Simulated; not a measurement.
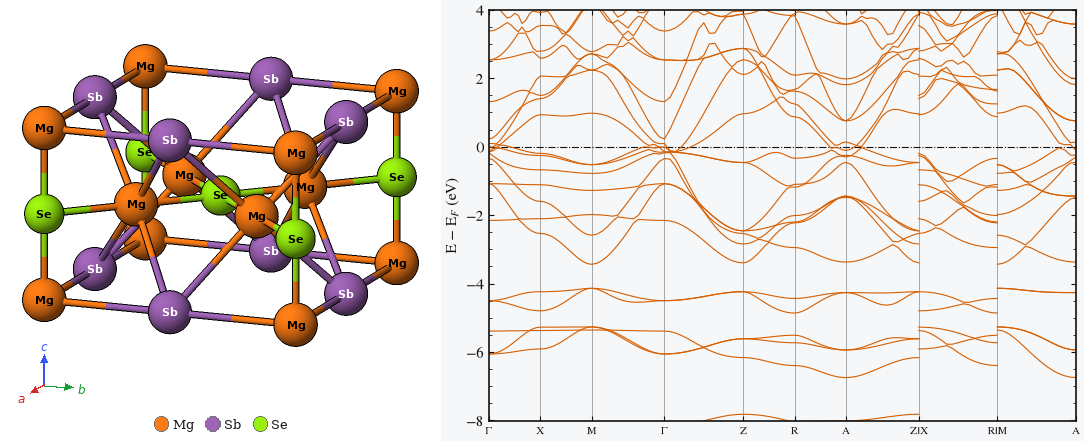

Band structure, beside the structure. Energies are counted from the Fermi level.

System: Mg₅Sb₂Se₂, space group P4/mmm (No. 123), 9 atoms in the cell.

Method: DFT PBE, scalar-relativistic, plane waves, PAW, no spin polarisation, 6×6×8 k mesh, 420 eV cutoff, Gaussian smearing of 0.1 eV.

> Does this material conduct, going by its bands?

A metal: bands cross the Fermi level along this path.

> Which levels at A lie nearest to the Fermi level?

At A the nearest levels lie 0.11 eV below and 0.14 eV above the Fermi level.

> By band count a gap could open at this filling. What closes it?

The last band that the electron count would fill rises to 0.04 eV above the Fermi level between Γ and X, leaving holes there, and the next band dips to 0.15 eV below it between Γ and Z, holding electrons: an overlap of 0.19 eV.

The structure is an invented one, so it need not be a known or stable phase.

Run time: the PBE single point behind this (9 atoms in its input) took 8.1 min (wall time) on one thread of Intel Xeon at 2.5 GHz (Skylake/Cascade Lake), with a peak memory of 1.5 GiB. The host was shared, and the program was a development build.
